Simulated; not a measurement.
**C4H3BrS: a spread of methods and bases**

How do the results and run time of C4H3BrS respond when the settings are drawn wide?

Method: the settings change from run to run; program: unnamed code, Gaussian basis.

**1. The molecule**

An earlier PBE0-D4 in a triple-zeta def2 set relaxation fixed the geometry.

9 atoms, charge 0, spin multiplicity 1.

Atoms are counted from 1 here; the program's logs count them from 0.

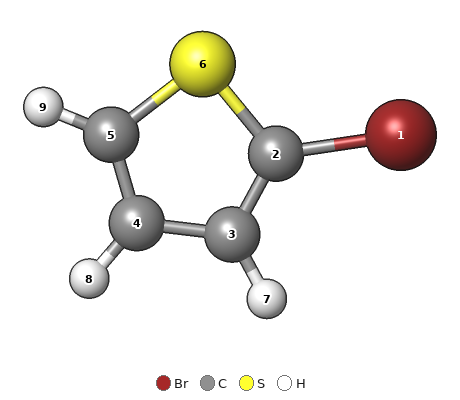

The structure; bromine red, carbon grey, sulfur yellow, hydrogen white; atoms are numbered from 1 in the order of the file.

As a file:

```
atom    x (Å)    y (Å)    z (Å)
 Br1   1.3099  -0.1509  -2.8221
  C2   0.4424   0.0255  -1.1820
  C3   0.7522  -0.6106  -0.0180
  C4  -0.1224  -0.2348   1.0314
  C5  -1.0639   0.6684   0.6388
  S6  -0.8987   1.0732  -1.0118
  H7   1.5679  -1.3132   0.0775
  H8  -0.0524  -0.6225   2.0389
  H9  -1.8464   1.1186   1.2302
```

**2. LC-wPBE/def2-SVPD**

Options: a grid of angular degree 47, the search for lower states set to off.

Contents of in.yaml:

```yaml
crystal:
  periodic: [false, false, false]
  atoms:
    - {symbol: Br, position_ang: [1.309851, -0.150927, -2.822107]}
    - {symbol: C, position_ang: [0.442439, 0.025528, -1.182036]}
    - {symbol: C, position_ang: [0.752182, -0.610603, -0.018018]}
    - {symbol: C, position_ang: [-0.122395, -0.234803, 1.031383]}
    - {symbol: C, position_ang: [-1.063863, 0.668370, 0.638811]}
    - {symbol: S, position_ang: [-0.898748, 1.073238, -1.011824]}
    - {symbol: H, position_ang: [1.567929, -1.313209, 0.077534]}
    - {symbol: H, position_ang: [-0.052383, -0.622470, 2.038918]}
    - {symbol: H, position_ang: [-1.846412, 1.118575, 1.230240]}
basis:
  gaussian: {orbitals: def2-SVPD, final_grid: {core_spheres: 20, valence_spheres: 16, degree: 47}}
hamiltonian: {xc: {name: LC-wPBE}}
scf: {lower_state_search: off}
output: {forces: true}
```

Started as:

```console
dft run in.yaml --threads 4 --pin off --events-out ev --progress --plain --max-ram 10444MiB
```

The log of the run (excerpt; [...] marks lines left out):

```text
Functional definition: LC-wPBE
  name "LC-wPBE"
  cite "Vydrov & Scuseria, J. Chem. Phys. 125, 234109 (2006) doi:10.1063/1.2409292"
  cite "Heyd & Scuseria, J. Chem. Phys. 120, 7274 (2004) doi:10.1063/1.1668634"
  cite "Ernzerhof & Perdew, J. Chem. Phys. 109, 3313 (1998) doi:10.1063/1.476928"
  cite "Perdew, Burke & Ernzerhof, Phys. Rev. Lett. 77, 3865 (1996) doi:10.1103/PhysRevLett.77.3865"
  parent pbe
[...]
1577 factors; their error is unknown
644 factors; integrals over basis functions are off by at most 3.7e-5 eV
[...]
mean field -85047.45535900 eV, -3125.4363372074 hartree, gradient 6.0e-6 eV, S^2 0.000000; 0 other end points of the search recorded, 0 dependent functions left out
[...]
reference -85047.45535900 eV, -3125.4363372077 hartree; 39, 39 occupied and 133, 133 virtual orbitals, 1577 factors
Total energy: -85047.45535900 eV, -3125.4363372077 hartree
Atom 0 at     1.309851    -0.150927    -2.822107 Å, force    -0.054432     0.008751     0.109904 eV/Å
Atom 1 at     0.442439     0.025528    -1.182036 Å, force     0.121021    -0.076080    -0.071409 eV/Å
Atom 2 at     0.752182    -0.610603    -0.018018 Å, force    -0.043306     0.131893    -0.295570 eV/Å
Atom 3 at    -0.122395    -0.234803     1.031383 Å, force    -0.204659     0.163507     0.014488 eV/Å
Atom 4 at    -1.063863     0.668370     0.638811 Å, force     0.251091    -0.160171    -0.140522 eV/Å
Atom 5 at    -0.898748     1.073238    -1.011824 Å, force    -0.074813     0.094465    -0.100339 eV/Å
Atom 6 at     1.567929    -1.313209     0.077534 Å, force     0.217253    -0.186308     0.023996 eV/Å
Atom 7 at    -0.052383    -0.622470     2.038918 Å, force     0.007825    -0.094241     0.268275 eV/Å
Atom 8 at    -1.846412     1.118575     1.230240 Å, force    -0.219980     0.118184     0.191175 eV/Å
Dipole moment:    -0.083587    -0.040517     0.333606 e Å
Checks for a lower state left out: stability, starts, cluster_reference, orbital_swaps, neighbouring_geometries, increment
```

Run time: 4.1 s. Hardware: 4 threads of Arm Neoverse V1, shared host; peak memory 0.37 GiB.

Largest force 0.329 eV/Å, dipole 1.66 D.

**3. HSE06/pcseg-2**

This run has multiplicity 3, D4 dispersion.

Changes to in.yaml since step 2:

```diff
@@ -13,5 +13,5 @@
 basis:
-  gaussian: {orbitals: def2-SVPD, final_grid: {core_spheres: 20, valence_spheres: 16, degree: 47}}
-hamiltonian: {xc: {name: LC-wPBE}}
-scf: {lower_state_search: off}
+  gaussian: {orbitals: pcseg-2}
+magnetization: {spin_polarized: true, initial_magnetization: 2}
+hamiltonian: {xc: {name: HSE06}, dispersion: d4}
 output: {forces: true}
```

Same command.

The log of the run:

```text
Functional definition: HSE06
  name "HSE06"
  cite "Heyd, Scuseria & Ernzerhof, J. Chem. Phys. 118, 8207 (2003) doi:10.1063/1.1564060"
  cite "Krukau, Vydrov, Izmaylov & Scuseria, J. Chem. Phys. 125, 224106 (2006) doi:10.1063/1.2404663"
  cite "Heyd & Scuseria, J. Chem. Phys. 120, 7274 (2004) doi:10.1063/1.1668634"
  cite "Ernzerhof & Perdew, J. Chem. Phys. 109, 3313 (1998) doi:10.1063/1.476928"
  cite "Perdew, Burke & Ernzerhof, Phys. Rev. Lett. 77, 3865 (1996) doi:10.1103/PhysRevLett.77.3865"
  parent pbe
  parameter a = 0.25
  parameter omega = 0.11/bohr
  # The whole range is PBE's own exchange, as in plane waves. The composition of these papers is wPBEh.
  exchange = pbe_x - a*pbe_x_sr(omega) + a*exact_x_sr(omega)
  correlation = pbe_c
1477 factors; their error is unknown
100 factors; integrals over basis functions are off by at most 3.5e-7 eV
mean field evaluation 1: about -85034.2959 eV, gradient 6.8e1 eV
mean field evaluation 2: about -84751.0355 eV, gradient 2.1e2 eV
mean field evaluation 4: about -85045.5843 eV, gradient 4.8e1 eV
mean field evaluation 8: about -85060.0076 eV, gradient 6.9e-1 eV
mean field evaluation 16: about -85060.4121 eV, gradient 4.9e-2 eV
mean field evaluation 32: about -85060.4122 eV, gradient 2.1e-5 eV
mean field -85060.41221999 eV, -3125.9124930663 hartree, gradient 2.1e-5 eV, S^2 2.009731; 4 other end points of the search recorded, 0 dependent functions left out
the calculation of the forces begins
reference -85060.41226297 eV, -3125.9124946459 hartree; 40, 38 occupied and 199, 201 virtual orbitals, 1477 factors
Total energy: -85060.65811680 eV, -3125.9215296075 hartree
Atom 0 at     1.309851    -0.150927    -2.822107 Å, force    -0.319476     0.050063     0.649778 eV/Å
Atom 1 at     0.442439     0.025528    -1.182036 Å, force     0.348856     0.863389    -3.512249 eV/Å
Atom 2 at     0.752182    -0.610603    -0.018018 Å, force    -0.389966    -1.497345     5.549554 eV/Å
Atom 3 at    -0.122395    -0.234803     1.031383 Å, force     4.353151    -3.342406    -0.729956 eV/Å
Atom 4 at    -1.063863     0.668370     0.638811 Å, force    -2.291452     1.909322    -0.073031 eV/Å
Atom 5 at    -0.898748     1.073238    -1.011824 Å, force    -1.787863     2.096301    -1.908972 eV/Å
Atom 6 at     1.567929    -1.313209     0.077534 Å, force    -0.058065     0.009759     0.116753 eV/Å
Atom 7 at    -0.052383    -0.622470     2.038918 Å, force     0.096517    -0.056806    -0.069076 eV/Å
Atom 8 at    -1.846412     1.118575     1.230240 Å, force     0.048297    -0.032277    -0.022801 eV/Å
Dipole moment:     0.034305    -0.122169     0.286750 e Å
```

Wall time 26 s (4 threads of Arm Neoverse V1, shared host); peak memory 1.1 GiB.

Largest force 5.761 eV/Å, dipole 1.51 D, ⟨S²⟩ 2.010.

**4. HSE06/6-31G**

Set apart from the defaults: charge +1, multiplicity 2, coordinates scaled by 1.05, density fitting with cc-pVTZ-jkfit, D3(BJ) dispersion, the search for lower states set to off.

Contents of in.yaml:

```yaml
crystal:
  periodic: [false, false, false]
  atoms:
    - {symbol: Br, position_ang: [1.375343, -0.158473, -2.963213]}
    - {symbol: C, position_ang: [0.464561, 0.026804, -1.241137]}
    - {symbol: C, position_ang: [0.789791, -0.641133, -0.018919]}
    - {symbol: C, position_ang: [-0.128515, -0.246543, 1.082952]}
    - {symbol: C, position_ang: [-1.117056, 0.701788, 0.670752]}
    - {symbol: S, position_ang: [-0.943686, 1.126900, -1.062415]}
    - {symbol: H, position_ang: [1.646326, -1.378869, 0.081411]}
    - {symbol: H, position_ang: [-0.055002, -0.653593, 2.140864]}
    - {symbol: H, position_ang: [-1.938732, 1.174504, 1.291752]}
basis:
  gaussian: {orbitals: 6-31G, fitting: {mean_field: cc-pVTZ-jkfit}}
total_charge: 1
magnetization: {spin_polarized: true, initial_magnetization: 1}
hamiltonian: {xc: {name: HSE06}, dispersion: d3bj}
scf: {lower_state_search: off}
```

Same command.

The log of the run (excerpt; [...] marks lines left out):

```text
Functional definition: HSE06
  name "HSE06"
  cite "Heyd, Scuseria & Ernzerhof, J. Chem. Phys. 118, 8207 (2003) doi:10.1063/1.1564060"
  cite "Krukau, Vydrov, Izmaylov & Scuseria, J. Chem. Phys. 125, 224106 (2006) doi:10.1063/1.2404663"
  cite "Heyd & Scuseria, J. Chem. Phys. 120, 7274 (2004) doi:10.1063/1.1668634"
  cite "Ernzerhof & Perdew, J. Chem. Phys. 109, 3313 (1998) doi:10.1063/1.476928"
  cite "Perdew, Burke & Ernzerhof, Phys. Rev. Lett. 77, 3865 (1996) doi:10.1103/PhysRevLett.77.3865"
  parent pbe
[...]
  # The whole range is PBE's own exchange, as in plane waves. The composition of these papers is wPBEh.
[...]
734 factors; integrals over basis functions are off by at most 2.9e-2 eV
734 factors; integrals over basis functions are off by at most 1.8e-7 eV
[...]
mean field -85039.28270564 eV, -3125.1359977362 hartree, gradient 7.3e-6 eV, S^2 0.764848; 0 other end points of the search recorded, 0 dependent functions left out
reference -85039.28273786 eV, -3125.1359989202 hartree; 39, 38 occupied and 45, 46 virtual orbitals, 734 factors
Total energy: -85039.49190474 eV, -3125.1436856615 hartree
Checks for a lower state left out: stability, starts, cluster_reference, orbital_swaps, neighbouring_geometries, increment
```

Run time: 1.8 s. Hardware: 4 threads of Arm Neoverse V1, shared host.

⟨S²⟩ 0.765.

**5. B2PLYP/6-31G**

Set apart from the defaults: charge +1, multiplicity 2, a grid of angular degree 23, high accuracy.

Contents of in.yaml:

```yaml
crystal:
  periodic: [false, false, false]
  atoms:
    - {symbol: Br, position_ang: [1.309851, -0.150927, -2.822107]}
    - {symbol: C, position_ang: [0.442439, 0.025528, -1.182036]}
    - {symbol: C, position_ang: [0.752182, -0.610603, -0.018018]}
    - {symbol: C, position_ang: [-0.122395, -0.234803, 1.031383]}
    - {symbol: C, position_ang: [-1.063863, 0.668370, 0.638811]}
    - {symbol: S, position_ang: [-0.898748, 1.073238, -1.011824]}
    - {symbol: H, position_ang: [1.567929, -1.313209, 0.077534]}
    - {symbol: H, position_ang: [-0.052383, -0.622470, 2.038918]}
    - {symbol: H, position_ang: [-1.846412, 1.118575, 1.230240]}
basis:
  gaussian: {orbitals: 6-31G, final_grid: {core_spheres: 8, valence_spheres: 7, degree: 23}}
total_charge: 1
magnetization: {spin_polarized: true, initial_magnetization: 1}
hamiltonian: {xc: {name: B2PLYP}}
accuracy: high
```

Same command.

The log of the run (excerpt; [...] marks lines left out):

```text
Functional definition: B2PLYP
  name "B2PLYP"
  cite "Grimme, J. Chem. Phys. 124, 034108 (2006) doi:10.1063/1.2148954"
  cite "Becke, Phys. Rev. A 38, 3098 (1988) doi:10.1103/PhysRevA.38.3098"
  cite "Lee, Yang & Parr, Phys. Rev. B 37, 785 (1988) doi:10.1103/PhysRevB.37.785"
[...]
1894 factors; integrals over basis functions are off by at most 1.4e-8 eV
[...]
mean field -85029.39154238 eV, -3124.7725041907 hartree, gradient 3.9e-8 eV, S^2 0.775329; 3 other end points of the search recorded, 0 dependent functions left out
18 core orbitals not correlated: weight in the atoms' cores, before any rotation towards them, 1.000 or more for the frozen orbitals, at most 0.000 for the correlated occupied ones
reference -85029.39157034 eV, -3124.7725052185 hartree; 21, 20 occupied and 45, 46 virtual orbitals, 1894 factors
second order -19.26530564 eV of doubles, -0.00000000 eV of singles
Total energy: -85034.59320287 eV, -3124.9636616880 hartree
```

It took 6 s on 4 threads of Arm Neoverse V1, shared host; peak memory 0.42 GiB.

⟨S²⟩ 0.775.

**6. HF/cc-pVTZ-DK**

This run has atoms shaken by 0.03 Å, a point charge of 1.00 e beside it, high accuracy.

Contents of in.yaml:

```yaml
crystal:
  periodic: [false, false, false]
  atoms:
    - {symbol: Br, position_ang: [1.327659, -0.166769, -2.831657]}
    - {symbol: C, position_ang: [0.452192, 0.020643, -1.195618]}
    - {symbol: C, position_ang: [0.818898, -0.588004, 0.003750]}
    - {symbol: C, position_ang: [-0.141893, -0.203628, 1.039924]}
    - {symbol: C, position_ang: [-1.055024, 0.678629, 0.678080]}
    - {symbol: S, position_ang: [-0.919287, 1.035878, -1.033924]}
    - {symbol: H, position_ang: [1.558647, -1.310651, 0.109738]}
    - {symbol: H, position_ang: [-0.051423, -0.609427, 2.012045]}
    - {symbol: H, position_ang: [-1.778377, 1.156874, 1.207223]}
basis:
  gaussian: {orbitals: cc-pVTZ-DK, point_charges: [{charge: 1.00, position_ang: [4.977, -0.578, 0.733]}]}
hamiltonian: {xc: {name: HF}}
accuracy: high
output: {forces: true}
```

The command is unchanged.

The log of the run (excerpt; [...] marks lines left out):

```text
Functional definition: HF
  name "HF"
  cite "Fock, Z. Phys. 61, 126 (1930) doi:10.1007/BF01340294"
  parent pbe
[...]
4100 factors; integrals over basis functions are off by at most 8.2e-9 eV
[...]
mean field -85889.24846491 eV, -3156.3716632620 hartree, gradient 2.8e-8 eV, S^2 0.000000; 0 other end points of the search recorded, 0 dependent functions left out
[...]
reference -85889.24846491 eV, -3156.3716632620 hartree; 39, 39 occupied and 200, 200 virtual orbitals, 4100 factors
Total energy: -85889.24846491 eV, -3156.3716632620 hartree
Relativity: scalar
Atom 0 at     1.327659    -0.166769    -2.831657 Å, force     0.064739    -0.052281    -0.101738 eV/Å
Atom 1 at     0.452192     0.020643    -1.195618 Å, force     0.847543    -1.005175     2.265185 eV/Å
Atom 2 at     0.818898    -0.588004     0.003750 Å, force    -3.258743     2.397698    -1.797906 eV/Å
Atom 3 at    -0.141893    -0.203628     1.039924 Å, force     1.961741    -0.923384    -0.182711 eV/Å
Atom 4 at    -1.055024     0.678629     0.678080 Å, force     1.213530    -0.403990    -2.841868 eV/Å
Atom 5 at    -0.919287     1.035878    -1.033924 Å, force     0.123963     0.033664     0.535659 eV/Å
Atom 6 at     1.558647    -1.310651     0.109738 Å, force     0.942537    -0.873339     0.096117 eV/Å
Atom 7 at    -0.051423    -0.609427     2.012045 Å, force    -0.104831    -0.073484     0.673129 eV/Å
Atom 8 at    -1.778377     1.156874     1.207223 Å, force    -1.729175     0.851209     1.408866 eV/Å
Dipole moment:    -0.389433     0.049669     0.256707 e Å
```

Run time: 26 s. Hardware: 4 threads of Arm Neoverse V1, shared host; peak memory 1.7 GiB.

Largest force 4.427 eV/Å, dipole 2.25 D.

**7. MP2/aug-cc-pVTZ**

Set apart from the defaults: atoms shaken by 0.08 Å, the search for lower states set to off.

Contents of in.yaml:

```yaml
crystal:
  periodic: [false, false, false]
  atoms:
    - {symbol: Br, position_ang: [1.397963, -0.101810, -2.767187]}
    - {symbol: C, position_ang: [0.282282, -0.062954, -1.170728]}
    - {symbol: C, position_ang: [0.726692, -0.685127, -0.095999]}
    - {symbol: C, position_ang: [-0.062080, -0.266372, 1.022241]}
    - {symbol: C, position_ang: [-1.106706, 0.609528, 0.577072]}
    - {symbol: S, position_ang: [-0.872627, 1.141810, -1.065612]}
    - {symbol: H, position_ang: [1.537561, -1.314943, 0.072398]}
    - {symbol: H, position_ang: [-0.056834, -0.563547, 2.051963]}
    - {symbol: H, position_ang: [-1.863903, 1.136787, 1.359302]}
basis:
  gaussian: {orbitals: aug-cc-pVTZ}
hamiltonian: {xc: {name: HF}}
correlation: {method: mp2}
scf: {lower_state_search: off}
```

Launched as before.

The log of the run (excerpt; [...] marks lines left out):

```text
Functional definition: HF
  name "HF"
  cite "Fock, Z. Phys. 61, 126 (1930) doi:10.1007/BF01340294"
  parent pbe
[...]
2134 factors; integrals over basis functions are off by at most 8.3e-4 eV
[...]
mean field -84986.93738023 eV, -3123.2123425082 hartree, gradient 8.7e-6 eV, S^2 0.000000; 0 other end points of the search recorded, 0 dependent functions left out
18 core orbitals not correlated: weight in the atoms' cores, before any rotation towards them, 1.000 or more for the frozen orbitals, at most 0.000 for the correlated occupied ones
reference -84986.93738023 eV, -3123.2123425082 hartree; 21, 21 occupied and 323, 323 virtual orbitals, 2134 factors
second order -28.97189901 eV of doubles, -0.00000000 eV of singles
Total energy: -85015.90927923 eV, -3124.2770401588 hartree
Checks for a lower state left out: stability, starts, cluster_reference, orbital_swaps, neighbouring_geometries, increment
```

It took 16 s on 4 threads of Arm Neoverse V1, shared host; peak memory 1.7 GiB.

**8. B3LYP/aug-cc-pVDZ**

Options: atoms shaken by 0.15 Å, D3(BJ) with three-body dispersion, high accuracy.

Contents of in.yaml:

```yaml
crystal:
  periodic: [false, false, false]
  atoms:
    - {symbol: Br, position_ang: [1.278968, -0.049250, -2.658735]}
    - {symbol: C, position_ang: [0.225677, -0.156286, -1.282708]}
    - {symbol: C, position_ang: [0.718810, -0.373678, -0.178910]}
    - {symbol: C, position_ang: [-0.338505, -0.307526, 1.250209]}
    - {symbol: C, position_ang: [-1.218200, 0.861276, 0.622406]}
    - {symbol: S, position_ang: [-0.839660, 0.866185, -1.025098]}
    - {symbol: H, position_ang: [1.556182, -1.501668, -0.152430]}
    - {symbol: H, position_ang: [-0.410873, -0.531172, 2.322570]}
    - {symbol: H, position_ang: [-1.847664, 1.041770, 1.110737]}
basis:
  gaussian: {orbitals: aug-cc-pVDZ}
hamiltonian: {xc: {name: B3LYP}, dispersion: d3bjatm}
accuracy: high
output: {forces: true}
```

Launched as before.

The log of the run (excerpt; [...] marks lines left out):

```text
Functional definition: B3LYP
  name "B3LYP"
  cite "Stephens, Devlin, Chabalowski & Frisch, J. Phys. Chem. 98, 11623 (1994) doi:10.1021/j100096a001"
  cite "Becke, Phys. Rev. A 38, 3098 (1988) doi:10.1103/PhysRevA.38.3098"
  cite "Lee, Yang & Parr, Phys. Rev. B 37, 785 (1988) doi:10.1103/PhysRevB.37.785"
  cite "Vosko, Wilk & Nusair, Can. J. Phys. 58, 1200 (1980) doi:10.1139/p80-159"
[...]
3488 factors; integrals over basis functions are off by at most 4.4e-9 eV
[...]
mean field -85068.78516101 eV, -3126.2201929735 hartree, gradient 4.6e-8 eV, S^2 0.000000; 0 other end points of the search recorded, 0 dependent functions left out
[...]
reference -85068.78520312 eV, -3126.2201945212 hartree; 39, 39 occupied and 143, 143 virtual orbitals, 3488 factors
Total energy: -85069.33301964 eV, -3126.2403264069 hartree
Atom 0 at     1.278968    -0.049250    -2.658735 Å, force     2.624086    -0.186196    -4.951118 eV/Å
Atom 1 at     0.225677    -0.156286    -1.282708 Å, force     1.973862    -2.370122    -3.973977 eV/Å
Atom 2 at     0.718810    -0.373678    -0.178910 Å, force     5.737591   -11.291198    15.038075 eV/Å
Atom 3 at    -0.338505    -0.307526     1.250209 Å, force    -0.217946     5.474895    -7.094730 eV/Å
Atom 4 at    -1.218200     0.861276     0.622406 Å, force    21.064075   -11.567593    -9.790263 eV/Å
Atom 5 at    -0.839660     0.866185    -1.025098 Å, force   -12.116082    10.303394    -1.297559 eV/Å
Atom 6 at     1.556182    -1.501668    -0.152430 Å, force    -1.882468     3.603049     0.219913 eV/Å
Atom 7 at    -0.410873    -0.531172     2.322570 Å, force     0.805685    -0.254174    -0.379793 eV/Å
Atom 8 at    -1.847664     1.041770     1.110737 Å, force   -17.988805     6.287945    12.229452 eV/Å
Dipole moment:    -0.116062    -0.017014     0.191152 e Å
```

Run time: 21 s. Hardware: 4 threads of Arm Neoverse V1, shared host; peak memory 1.1 GiB.

Largest force 25.949 eV/Å, dipole 1.08 D.

(Part 1 of 2 ends here.)
